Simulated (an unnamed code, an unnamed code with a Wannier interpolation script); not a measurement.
**CsHgF3 (Pm-3m): quasiparticle bands by Wannier interpolation**

G0W0 gives levels on a mesh alone; what do the bands of CsHgF3 (Pm-3m) look like between the points?

Main program and level: unnamed code; LDA, Wannier functions and G0W0, plane waves, PAW.

## 1. Starting point

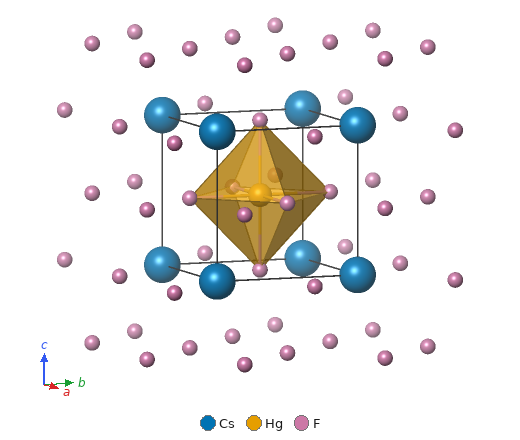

Start, viewed slightly off an axis; caesium blue, mercury orange, fluorine pink. Some periodic images of atoms are drawn too.

As a file:

```cif
data_structure
_symmetry_space_group_name_H-M 'Pm-3m'
_symmetry_Int_Tables_number 221
_cell_length_a 4.5700
_cell_length_b 4.5700
_cell_length_c 4.5700
_cell_angle_alpha 90.000
_cell_angle_beta 90.000
_cell_angle_gamma 90.000
_cell_volume 95.44
loop_
_atom_site_label
_atom_site_type_symbol
_atom_site_symmetry_multiplicity
_atom_site_Wyckoff_symbol
_atom_site_fract_x
_atom_site_fract_y
_atom_site_fract_z
_atom_site_occupancy
Cs1 Cs 1 a 0.00000 0.00000 0.00000 1
Hg1 Hg 1 b 0.50000 0.50000 0.50000 1
F1 F 3 c 0.00000 0.50000 0.50000 1
```

The cell and positions come from the Crystallography Open Database and are kept as given unless a step says otherwise. Spin-orbit coupling is left out unless a step names it. The default PAW set here is soft_2. Its files were made with PBE.

## 2. LDA bands

The cheap functional maps the bands first; the places of the edges decide which points the dearer methods must see.

This step: DFT, LDA, plane waves, PAW.

input.yaml reads:

```yaml
crystal:
  lattice:
    - [4.57, 0.0, 0.0]
    - [0.0, 4.57, 0.0]
    - [0.0, 0.0, 4.57]
  atoms:
    - { symbol: Cs, position: [0.0, 0.0, 0.0] }
    - { symbol: Hg, position: [0.5, 0.5, 0.5] }
    - { symbol: F, position: [0.0, 0.5, 0.5] }
    - { symbol: F, position: [0.5, 0.0, 0.5] }
    - { symbol: F, position: [0.5, 0.5, 0.0] }
kpoints:
  mp_grid: { grid: [4, 4, 4] }
  band_path:
    path:
      - [[0.0, 0.0, 0.0], [0.0, 0.5, 0.0], [0.5, 0.5, 0.0], [0.0, 0.0, 0.0], [0.5, 0.5, 0.5], [0.0, 0.5, 0.0]]
      - [[0.5, 0.5, 0.5], [0.5, 0.5, 0.0]]
    npoints: 10
hamiltonian:
  xc: lda
scf:
  occupations: { method: fermi_dirac, width: 0.02 }
  n_extra_bands: 50
output:
  eigenvalues: true
  fatbands: true
  write_density: true
  write_potential: true
  elf: true
  volumetric_format: npy
```

Command:

```console
> dft run input.yaml --threads 4 --pin off --max-ram 18432MiB --backend cpu --events-out ev --progress --plain --runs-dir out
```

Numbers of over 12 decimals in the logs are rounded to 6 here.

Output:

```text
scf.n_extra_bands = 50 over 25 filled bands (N_el = 50.0): the run solves 75 bands
Engine: dft, aarch64-unknown-linux-gnu
Pseudopotentials: kind: paw
Pseudopotential: Cs, paw, valence charge 9, recommended cutoff 420 eV (normal), Cs.paw
Pseudopotential: Hg, paw, valence charge 20, recommended cutoff 420 eV (normal), Hg.paw
Pseudopotential: F, paw, valence charge 7, recommended cutoff 420 eV (normal), F.paw
Functional definition: SPW92
  exchange = slater_x
  correlation = pw_c
Crystal: 5 atoms, lattice volume = 95.444 Å³
Basis set: ecut = 420 eV, 1863 PW (Γ)
Bands: 75, of which v1, the nominal top of the filled ones, is band 25 counted from 1 (24 counted from 0)
Symmetry: 48 space group operations
Space group: Pm-3m (ITA 221), of the structure as read, at distance tolerance 4.6e-5 Å
k-points: 10 of 64
Non-local potential: Cs, projectors of the file, l = 0: 3, l = 1: 2, l = 2: 2, l = 3: 2
Non-local potential: Hg, projectors of the file, l = 0: 3, l = 1: 2, l = 2: 2, l = 3: 1
Non-local potential: F, projectors of the file, l = 0: 2, l = 1: 2, l = 2: 1
PAW form: soft (Blöchl's): semilocal exchange-correlation on the pseudo side does not see the compensation charge
PAW frozen core: Cs, regenerated for the run's functional, and the local potential with it (the file was generated under x = pbe(κ = 0.804, μ = 0.219515), c = pbe(β = 0.066725))
PAW frozen core: Hg, regenerated for the run's functional, and the local potential with it (the file was generated under x = pbe(κ = 0.804, μ = 0.219515), c = pbe(β = 0.066725))
PAW frozen core: F, regenerated for the run's functional, and the local potential with it (the file was generated under x = pbe(κ = 0.804, μ = 0.219515), c = pbe(β = 0.066725))
PAW one-centre angular grid: Cs, 194 points (default); XC on 64 Gauss nodes
PAW one-centre angular grid: Hg, 590 points (default); XC on 64 Gauss nodes
PAW one-centre angular grid: F, 110 points (default); XC on 64 Gauss nodes
Initial density: superposition of atomic densities (neutral atoms: chi_scale 0, normalization atom), corrected by the library's trained network
Initial wavefunctions: pseudopotential atomic-orbital guess
Functional: x = slater, c = lda
SCF iter   1: F=—  HF=-21410.227956 eV  |F-HF|=—  |Δ(HF+E_count)|=         —  Δρ=1.75e-2  dr2=2.16e-1  ethr=1.77e-3  ⟨swp⟩=5.2  Hψ=3555  notcnv=0  defer=214
preconditioner: auto → Resta (q_TF=auto, 2.450 Å⁻¹)  ε∞=1.8  [insulator: Δε(μ)=0.218 eV  Ē_g=27.134 eV  σ=0.020 eV  W_gap=0.98  n_scr=26 (ndim 8)  ℏωp=24.6 eV  f_vac=0.067  D(μ)=0.04/eV (n_scr^D=0)  ε∞_Penn≈1.8]
SCF iter   2: F=—  HF=-21410.178952 eV  |F-HF|=—  |Δ(HF+E_count)|=   4.90e-2  Δρ=8.01e-3  dr2=2.98e-2  ethr=4.32e-4  ⟨swp⟩=2.0  Hψ=1003  notcnv=0  defer=420
SCF iter   3: F=—  HF=-21410.170618 eV  |F-HF|=—  |Δ(HF+E_count)|=   8.33e-3  Δρ=1.78e-3  dr2=1.74e-3  ethr=5.96e-5  ⟨swp⟩=2.2  Hψ=595  notcnv=0  defer=429
SCF iter   4: F=—  HF=-21410.170138 eV  |F-HF|=—  |Δ(HF+E_count)|=   4.80e-4  Δρ=4.17e-4  dr2=1.15e-4  ethr=3.48e-6  ⟨swp⟩=1.0  Hψ=320  notcnv=0  defer=429
SCF iter   5: F=—  HF=-21410.170120 eV  |F-HF|=—  |Δ(HF+E_count)|=   1.83e-5  Δρ=5.24e-5  dr2=1.79e-6  ethr=2.29e-7  ⟨swp⟩=2.5  Hψ=453  notcnv=0  defer=429
SCF iter   6: F=—  HF=-21410.170109 eV  |F-HF|=—  |Δ(HF+E_count)|=   1.06e-5  Δρ=6.71e-6  dr2=2.14e-8  ethr=2.00e-10  ⟨swp⟩=12.0  Hψ=4723  notcnv=0
SCF iter   7: F=-21410.170109 eV  HF=-21410.170109 eV  |F-HF|=4.47e-10  |Δ(HF+E_count)|=   6.08e-9  Δρ=1.03e-6  dr2=6.52e-10  ethr=4.27e-11  ⟨swp⟩=1.0  Hψ=1341  notcnv=0
SCF 1 converged in 7 iterations: F = -21410.170109 eV  dr2 = 6.52e-10
[...]
NSCF: frozen V_eff on 62 k-points
SCF converged after 7 iterations
Free energy (F): -21410.170109 eV
Harris-Foulkes:  -21410.170109 eV  (|F-HF|=4.47e-10)
Internal energy: -21410.170109 eV  (E = F + TS)
E sigma→0 (E₀):  -21410.170109 eV
Entropy (-TS):   -0.000001 eV (-0.000 meV/atom)
Fermi energy:    5.554805 eV
--- Per-component energies (eV) ---
  E_band       = -617.507487
  E_kinetic    = 1356.973330
  E_local      = -5766.650845  (includes V_loc(G=0)·N_el)
  E_nonlocal   = 344.513697
  E_hartree    = 2402.460815
  E_xc         = -623.125082
  E_vxc        = -688.132138  (∫ρ·V_xc dr)
  E_paw        = -15119.854316  (= ΣΔE_a)
  E_vpaw       = -669.140989  (= ΣTr[D̂ρ^β])
  E_aug_tail   = 0.006934  (compensation charges beyond the density's cutoff)
  E_ewald      = -4005.681046
  E_core_change = 1.186404  (= ΣΔE_core)
  E_smearing   = -0.000001  (= −TS)
  E_closure    = 0.000000  (closes the sum)
  Σ components = -21410.170109   (vs F -21410.170109, Δ=0.00e0)
--- Band table (eV; the first three rows and the last of 10) ---
  k-point 0: bands = [... 21 lower, 2.8751, 3.1536, 3.1536, 3.1536, 5.7519, 11.7226, 11.7226, 12.9250, ... 46 higher]
  k-point 1: bands = [... 21 lower, 2.9011, 3.0172, 3.2339, 3.2339, 6.9523, 11.9898, 12.0824, 13.4168, ... 46 higher]
  k-point 2: bands = [... 21 lower, 2.8353, 3.2665, 3.3970, 3.3970, 8.4176, 11.3878, 12.4867, 13.6807, ... 46 higher]
  k-point 9: bands = [... 21 lower, 3.6115, 3.6115, 5.3099, 5.3099, 10.7046, 11.2005, 11.2005, 11.2005, ... 46 higher]
```

It took 6.6 s on 4 threads of Arm Neoverse V1, shared host; peak memory 0.54 GiB.

In the SCF lines HF is the Harris–Foulkes energy and dr2 the Hartree energy of the density residual, in eV; the loop may stop once dr2 is under the threshold and the program's other checks hold. Hψ counts applications of the Hamiltonian.

Numbers from this step:

| Item | Value |
| --- | --- |
| filled bands | 25 |
| gap | 0.4420 eV |
| valence top at | R |
| conduction bottom at | Γ |
| least direct gap | 2.598 eV |

The gap is indirect, with the least direct gap 2.16 eV higher.

The electronic bands at the labelled points (eV, zero at the top of the highest nominally filled band):

```
    point  band 22  band 23  band 24  band 25  band 26  band 27  band 28  band 29
        Γ    -2.43    -2.16    -2.16    -2.16     0.44     6.41     6.41     7.62
        X    -2.47    -2.04    -1.91    -1.91     3.11     6.08     7.18     8.37
        M    -2.07    -2.06    -2.06     0.00     4.10     7.74     8.06     8.06
        Γ    -2.43    -2.16    -2.16    -2.16     0.44     6.41     6.41     7.62
        R    -1.70    -1.70     0.00     0.00     5.39     5.89     5.89     5.89
        X    -2.47    -2.04    -1.91    -1.91     3.11     6.08     7.18     8.37
jump to R    -1.70    -1.70     0.00     0.00     5.39     5.89     5.89     5.89
        M    -2.07    -2.06    -2.06     0.00     4.10     7.74     8.06     8.06
```

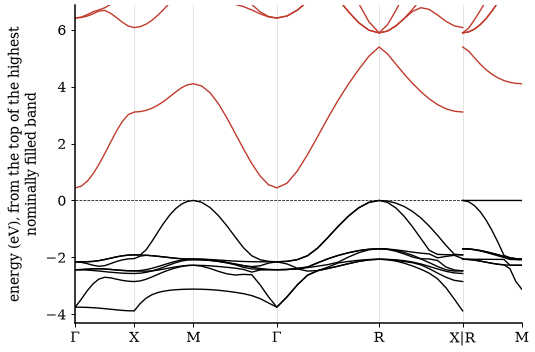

Electronic bands along the path; lines of filled and empty bands in two colours.

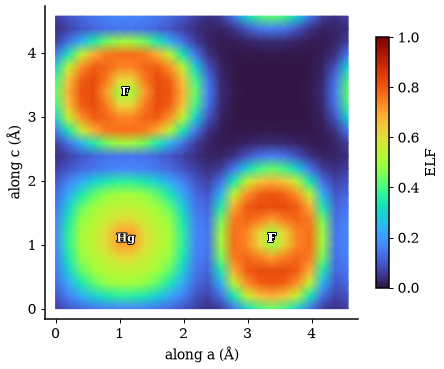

ELF in the ac plane at fractional y = 0.500, with atoms of Hg and F within 0.2 Å of it. It is the smooth field of the valence electrons, not physical close to the nuclei. The map starts off the cell's origin, so that atoms lie inside it.

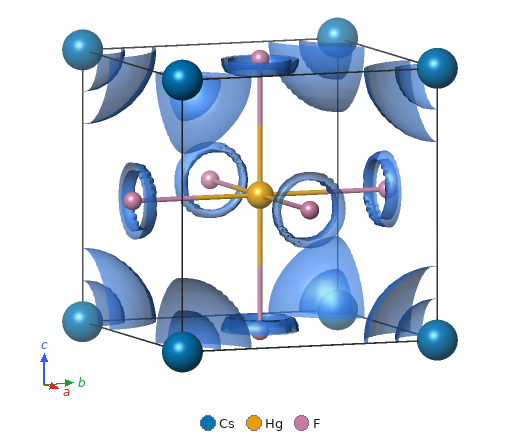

Surface of ELF = 0.82.

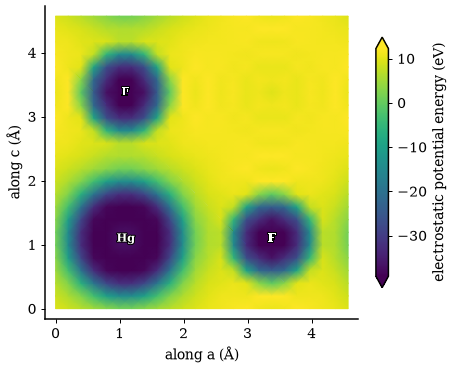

Electrostatic potential energy in the ac plane at fractional y = 0.500, with atoms of Hg and F within 0.2 Å of it. With pseudopotentials it is smooth inside the atoms' cores, unlike the true potential. The map starts off the cell's origin, so that atoms lie inside it.

## 3. Wannier functions (Cs:5p F:2p Hg:6s Hg:5d) on 8×8×8

Localised functions give a small Hamiltonian that interpolates between mesh points at no cost.

This step: maximally localised Wannier functions, LDA, plane waves, PAW.

input.yaml, the sections that differ from step 2:

```yaml
kpoints:
  mp_grid: { grid: [4, 4, 4] }
scf:
  occupations: { method: fixed }
  n_extra_bands: 50
output:
  wannier:
    kmesh: [8, 8, 8]
    projections:
      - { species: Cs, l: p, shell: 5 }
      - { species: F, l: p, shell: 2 }
      - { species: Hg, l: s, shell: 6 }
      - { species: Hg, l: d, shell: 5 }
    minimise: true
    write_hr: true
    seedname: w
    conv_tol: 1.0e-07
    max_iter: 4000
    disentanglement:
      window: [-1.43, 13.66]
      frozen_window: [-1.43, 6.25]
      conv_tol: 1.0e-08
# crystal, hamiltonian: as in step 2
```

Output:

```text
[...]
Crystal: 5 atoms, lattice volume = 95.444 Å³
Basis set: ecut = 420 eV, 1863 PW (Γ)
Bands: 75, of which v1, the nominal top of the filled ones, is band 25 counted from 1 (24 counted from 0)
Symmetry: 48 space group operations
[...]
k-points: 10 of 64
[...]
SCF iter   1: F=—  HF=-21410.228031 eV  |F-HF|=—  |Δ(HF+E_count)|=         —  Δρ=1.75e-2  dr2=2.15e-1  ethr=1.77e-3  ⟨swp⟩=4.7  Hψ=2539  notcnv=0  defer=472
[...]
SCF iter   7: F=-21410.170109 eV  HF=-21410.170109 eV  |F-HF|=4.29e-10  |Δ(HF+E_count)|=   4.79e-9  Δρ=1.04e-6  dr2=6.36e-10  ethr=4.49e-11  ⟨swp⟩=1.0  Hψ=1341  notcnv=0
SCF 1 converged in 7 iterations: F = -21410.170109 eV  dr2 = 6.36e-10
[...]
NSCF: frozen V_eff on 38 k-points
the Wannier pass solved 38 of the 512 points of its mesh, and has the states at the others by symmetry: states obtained by the crystal's operations at points that were solved too leave a residual of 4.90e-13 eV (read by the count's bands and the next), within 5.56e-6 eV
SCF converged after 7 iterations
Free energy (F): -21410.170109 eV
[...]
Internal energy: -21410.170109 eV  (E = F + TS)
E sigma→0 (E₀):  -21410.170109 eV
Fermi energy:    5.309900 eV
[...]
--- Band table (eV; the first three rows and the last of 10) ---
  k-point 0: bands = [... 21 lower, 2.8751, 3.1536, 3.1536, 3.1536, 5.7519, 11.7226, 11.7226, 12.9250, ... 46 higher]
  k-point 1: bands = [... 21 lower, 2.9011, 3.0172, 3.2339, 3.2339, 6.9523, 11.9898, 12.0824, 13.4168, ... 46 higher]
  k-point 2: bands = [... 21 lower, 2.8353, 3.2665, 3.3970, 3.3970, 8.4176, 11.3878, 12.4867, 13.6807, ... 46 higher]
  k-point 9: bands = [... 21 lower, 3.6115, 3.6115, 5.3099, 5.3099, 10.7046, 11.2005, 11.2005, 11.2005, ... 46 higher]
Wannier search: line search 1 of at most 4000: gauge-dependent spread (as the search counts it) 0.2602207 Å², largest recent change 2.0e-1 Å² and fall left 2.2e-5 Å² against conv_tol 1.0e-7 Å², 0 stops escaped
```

It took 15 s on 4 threads; peak memory 1.6 GiB.

This step gave:

| Property | Result |
| --- | --- |
| gauge-invariant spread | 15.90 Å² |
| diagonal spread | 7.23e-27 Å² |
| off-diagonal spread | 0.2599 Å² |
| total spread | 16.16 Å² |
| least projectability | 0.7333 |
| localisation steps | 19 |
| disentanglement steps | 45 |
| r.m.s. interpolation error | 1.75e-4 eV |
| r.m.s. error near the gap | 4.12e-4 eV |

Near the gap the model misses directly solved bands by 0.4 meV r.m.s. and by 3 meV at most in the window tested. This tests the starting bands, not the corrections carried with them.

Wannier functions, by row:

```
function  x (Å)  y (Å)  z (Å)  spread (Å²)  nearest atom  distance (Å)
       1      0      0      0        1.396           Cs1             0
       2      0      0      0        1.396           Cs1             0
       3      0      0      0        1.396           Cs1             0
       4      0  2.285  2.285        0.622            F3             0
       5      0  2.285  2.285        0.685            F3             0
       6      0  2.285  2.285        0.622            F3             0
       7  2.285      0  2.285        0.622            F4             0
       8  2.285      0  2.285        0.622            F4             0
       9  2.285      0  2.285        0.685            F4             0
      10  2.285  2.285      0        0.685            F5             0
      11  2.285  2.285      0        0.622            F5             0
      12  2.285  2.285      0        0.622            F5             0
      13  2.285  2.285  2.285        2.473           Hg2             0
      14  2.285  2.285  2.285        0.741           Hg2             0
      15  2.285  2.285  2.285         0.74           Hg2             0
      16  2.285  2.285  2.285         0.74           Hg2             0
      17  2.285  2.285  2.285        0.741           Hg2             0
      18  2.285  2.285  2.285         0.74           Hg2             0
```

Frozen up to 0.94 eV; above it the model need not follow the bands. Electronic bands along the path, in eV, zero at the valence-band top:

```
    point  band 22  band 23  band 24  band 25  band 26
        Γ    -2.43    -2.16    -2.16    -2.16     0.44
        X    -2.47    -2.04    -1.91    -1.91     3.11
        M    -2.07    -2.06    -2.06     0.00     4.10
        Γ    -2.43    -2.16    -2.16    -2.16     0.44
        R    -1.70    -1.70     0.00     0.00     5.39
        X    -2.47    -2.04    -1.91    -1.91     3.11
jump to R    -1.70    -1.70     0.00     0.00     5.39
        M    -2.07    -2.06    -2.06     0.00     4.10
```

The same for Kohn-Sham, solved directly:

```
point  band 22  band 23  band 24  band 25  band 26
    Γ    -2.43    -2.16    -2.16    -2.16     0.44
    X    -2.47    -2.04    -1.91    -1.91     3.11
    M    -2.07    -2.06    -2.06     0.00     4.10
    Γ    -2.43    -2.16    -2.16    -2.16     0.44
    R    -1.70    -1.70     0.00     0.00     5.39
    X    -2.47    -2.04    -1.91    -1.91     3.11
    R    -1.70    -1.70     0.00     0.00     5.39
    M    -2.07    -2.06    -2.06     0.00     4.10
```

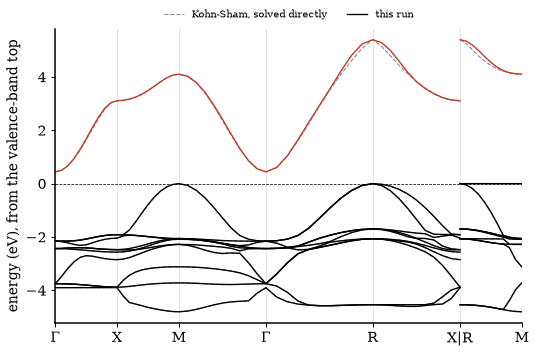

Electronic bands along the path; lines of filled and empty bands in two colours; dashed: Kohn-Sham, solved directly.

## 4. G0W0 at every point of the mesh: 4×4×4 mesh, 359 empty bands, screening to 140 eV

G0W0 replaces the xc potential by the self-energy, built once from these orbitals. Only a window of levels is corrected, while the sums run over the empty bands that the input names.

This step: G0W0 on LDA, plane waves, PAW.

input.yaml, the sections that differ from step 3:

```yaml
scf:
  occupations: { method: fixed }
gw:
  n_empty_bands: 359
  ecut_chi: 140.0
  qp_bands: [v17, c1]
  screening: { model: contour_deformation }
# crystal, kpoints, hamiltonian: as in step 3
# output: removed
```

Output:

```text
[...]
Crystal: 5 atoms, lattice volume = 95.444 Å³
Basis set: ecut = 420 eV, 1863 PW (Γ)
Bands: 30, of which v1, the nominal top of the filled ones, is band 25 counted from 1 (24 counted from 0)
Symmetry: 48 space group operations
[...]
k-points: 10 of 64
[...]
SCF iter   1: F=—  HF=-21410.227603 eV  |F-HF|=—  |Δ(HF+E_count)|=         —  Δρ=1.74e-2  dr2=2.13e-1  ethr=1.77e-3  ⟨swp⟩=4.7  Hψ=1058  notcnv=0  defer=22
[...]
SCF iter   7: F=-21410.170109 eV  HF=-21410.170109 eV  |F-HF|=8.21e-9  |Δ(HF+E_count)|=   4.15e-8  Δρ=5.25e-6  dr2=2.36e-8  ethr=2.00e-10  ⟨swp⟩=8.6  Hψ=1117  notcnv=0
SCF 1 converged in 7 iterations: F = -21410.170109 eV  dr2 = 2.36e-8
[...]
G₀W₀ screening: q 1/10
[... further progress lines ...]
SCF converged after 7 iterations
Free energy (F): -21410.170109 eV
[...]
Internal energy: -21410.170109 eV  (E = F + TS)
E sigma→0 (E₀):  -21410.170109 eV
Fermi energy:    5.309929 eV
[...]
--- Band table (eV; the first three rows and the last of 10) ---
  k-point 0: bands = [... 21 lower, 2.8751, 3.1536, 3.1536, 3.1536, 5.7520, 11.7226, 11.7226, 12.9250, ... 1 higher]
  k-point 1: bands = [... 21 lower, 2.9011, 3.0173, 3.2339, 3.2339, 6.9524, 11.9898, 12.0824, 13.4167, ... 1 higher]
  k-point 2: bands = [... 21 lower, 2.8353, 3.2666, 3.3970, 3.3970, 8.4177, 11.3878, 12.4867, 13.6807, ... 1 higher]
  k-point 9: bands = [... 21 lower, 3.6115, 3.6115, 5.3099, 5.3099, 10.7046, 11.2005, 11.2005, 11.2005, ... 1 higher]
--- G₀W₀: contour deformation, 8 samples at zero and on the imaginary axis and 2 off it, 64 q-points, 359 empty bands' worth ---
  eigenvalues of the whole cell's RPA ε∞ on this k-mesh (on a slab, of 1 + 4πα/V) = 3.3263, 3.3263, 3.3263; static W/v taken at q = 0 is 0.300634
  bands read: the sum over 384 bands ends inside a degenerate multiplet in 3 slots, whose members it reads at an even weight; the widest, k=0: bands 384 to 386 (counted from 1) at 1/3 each
  `?` marks the rows in doubt; gw_qp.tsv's column doubts and the gw_qp event give each row's grounds
    ik  band        ε_KS         Σx   Σc(E_QP)       V_xc       Z   E_QP_lin       E_QP  E_QP is
     0     9     -0.6721   -21.8056     3.0252   -16.9564  0.7619    -2.4293    -2.4962  root
     0    10     -0.6721   -21.8056     3.0252   -16.9564  0.7619    -2.4293    -2.4962  root
     0    11     -0.6721   -21.8056     3.0252   -16.9564  0.7619    -2.4293    -2.4962  root
     0    12      0.9016   -34.3733     5.1891   -27.8652  0.7122    -0.5067    -0.4174  root
     0    13      0.9016   -34.3733     5.1891   -27.8652  0.7122    -0.5067    -0.4174  root
     0    14      0.9016   -34.3733     5.1891   -27.8652  0.7122    -0.5067    -0.4174  root
     0    15      1.4094   -35.9768     5.5464   -29.2209  0.6838     0.1161     0.1999  root
     0    16      1.4094   -35.9768     5.5464   -29.2209  0.6838     0.1161     0.1999  root
     0    17      1.5582   -28.1820     5.6098   -21.7781  0.6790     0.7387     0.7642  root
     0    18      1.5582   -28.1820     5.6098   -21.7781  0.6790     0.7387     0.7642  root
     0    19      1.5582   -28.1820     5.6098   -21.7781  0.6790     0.7387     0.7642  root
     0    20      2.8751   -30.6436     6.8135   -22.7201  0.6811     1.7039     1.7652  root
     0    21      2.8751   -30.6436     6.8135   -22.7201  0.6811     1.7039     1.7652  root
     0    22      2.8751   -30.6436     6.8135   -22.7201  0.6811     1.7039     1.7652  root
[...]
9    21      3.6115   -32.3174     5.9561   -25.1811  0.7152     2.3790     2.4312  root
     9    22      3.6115   -32.3174     5.9561   -25.1811  0.7152     2.3790     2.4312  root
     9    23      3.6115   -32.3174     5.9561   -25.1811  0.7152     2.3790     2.4312  root
     9    24      5.3099   -34.4053     4.6897   -28.8754  0.7385     4.4524     4.4698  root
     9    25      5.3099   -34.4053     4.6897   -28.8754  0.7385     4.4524     4.4698  root
     9    26     10.7046   -15.8267    -4.8362   -21.9297  0.6871    12.0981    11.9714  root ?
```

It took 4.2 min on 4 threads; peak memory 1.2 GiB; 16 min of CPU time.

Numbers from this step:

```yaml
bands_summed: 384
rpa_eps_infinity_on_this_mesh_eigenvalues: 3.326, 3.326, 3.326
plane_waves_in_the_screening_matrix: 365
q_points_in_the_mesh: 64
g0w0_gap_on_the_mesh: 2.356 eV
k_of_the_valence_top: 0, -0.5, -0.5
k_of_the_conduction_bottom: 0, 0, 0
starting_gap_on_the_mesh: 0.4421 eV
z_at_the_valence_top: 0.7389
z_at_the_conduction_bottom: 0.8134
least_direct_g0w0_gap_on_the_computed_points: 4.749 eV
```

The gap on the mesh goes from 0.44 eV to 2.36 eV, a correction of +1.91 eV. Between the two edge states, bare exchange in place of the xc potential would open the gap by 10.32 eV, and correlation takes back 8.41 eV.

[end of part 1 of 2]

[Paths, hosts, dates, memory and timing lines, banners, echoed tables and standing remarks are left out of the program output.]

[Logs are printed without paths, hosts, clocks, repeated set-up lines and the standing remarks that a program may print on its own settings, such as how far it seeks lower states.]

[Runs of the session that timed out or met a known fault of the program may be left out.]

[Hosts, paths, dates, database ids (printed as entryN), source tags and the programs' standing remarks are cut or masked in the printed files.]
